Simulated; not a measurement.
# What the image correction does: V_F in BaLiF₃

An F vacancy (V_F) in BaLiF₃ (Pm3̄m), in a supercell of 80 atoms. The total energies were computed with PBEsol. The same total energies are turned into formation energies twice: with the image charges screened by the host's static dielectric constant, and with no image correction.

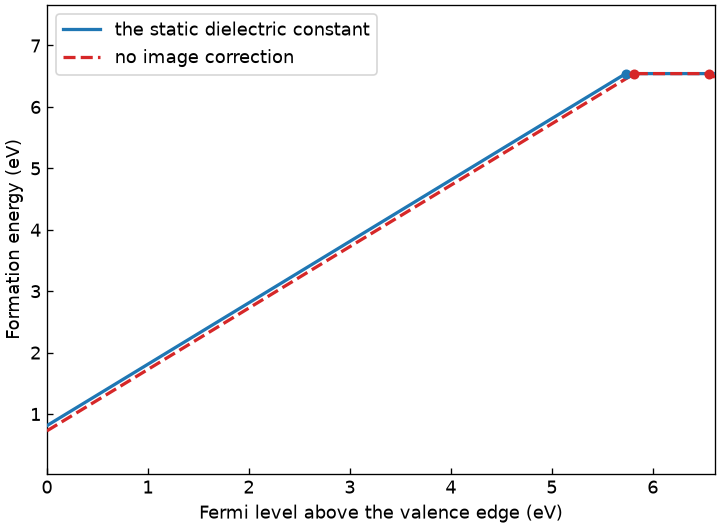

| charge state | static dielectric constant (eV) | no image correction (eV) | difference (eV) |
| --- | --- | --- | --- |
| +1 | 0.81 | 0.72 | −0.09 |
| 0 | 6.54 | 6.54 | 0.00 |
| −1 | 13.18 | 13.10 | −0.09 |

A very large dielectric constant was given, which removes the image correction; the state −1 shifts down by 0.09 eV, while the neutral one stays. The lowest states through the gap then read +1 → 0 → −1 in place of +1 → 0. Energies are for the Fermi level at the valence edge, with pure elements as references.

Measured cost of this study's runs, whether or not they are used above, all on 4 threads of Intel Xeon Platinum 8124M at 3.00GHz (Skylake/Cascade Lake), shared host:

| run | level | formula | atoms | charge | k-mesh | cutoff | runs | wall time |
| --- | --- | --- | --- | --- | --- | --- | --- | --- |
| relaxation of atoms | PBEsol | Ba16Li16F47 | 79 | -1 | 1×1×1 | 420 eV | 1 | 66 s |
| relaxation of atoms | PBEsol, spin-polarised | Ba16Li16F47 | 79 | 0 | 1×1×1 | 420 eV | 1 | 1.7 min |
| relaxation of atoms | PBEsol | Ba16Li16F47 | 79 | +1 | 1×1×1 | 420 eV | 1 | 63 s |
| relaxation of atoms | PBEsol, spin-polarised | Ba16Li16F47 | 79 | -1 | 1×1×1 | 420 eV | 1 | 1.8 min |
| SCF | PBEsol | BaLiF3 | 10 in the unit cell | 0 | 1×1×1 | 420 eV | 1 | 11 s |
| SCF and bands | PBEsol | BaLiF3 | 5 | 0 | 7×7×7 | 420 eV | 2 | 1.6 to 1.8 s each |
| SCF, from a saved state | PBEsol | Ba16Li16F47 | 79 | -1 | 2×2×2 | 420 eV | 1 | 82 s |
| SCF, from a saved state | PBEsol, spin-polarised | Ba16Li16F47 | 79 | 0 | 2×2×2 | 420 eV | 3 | 2.8 to 3.1 min each |
| SCF and fields at the nuclei, from a saved state | PBEsol, spin-polarised | Ba16Li16F47 | 79 | 0 | 2×2×2 | 420 eV | 1 | 2.7 min |
| SCF, from a saved state | PBEsol | Ba16Li16F47 | 79 | +1 | 2×2×2 | 420 eV | 1 | 76 s |
| SCF and fields at the nuclei, from a saved state | PBEsol, spin-polarised | Ba16Li16F47 | 79 | -1 | 2×2×2 | 420 eV | 1 | 2.7 min |
| SCF | PBEsol | BaLiF3 | 80 | 0 | 2×2×2 | 420 eV | 1 | 19 s |
| place-levels (post-processing) | PBEsol | Ba16Li16F47 | 79 | 0 | – | – | 1 | 0.79 s |
| place-levels (post-processing) (altered settings) | PBEsol | Ba16Li16F47 | 79 | 0 | – | – | 1 | 0.72 s |

Each time is that of one step. Some steps read the files of earlier runs, which need not all be listed here.
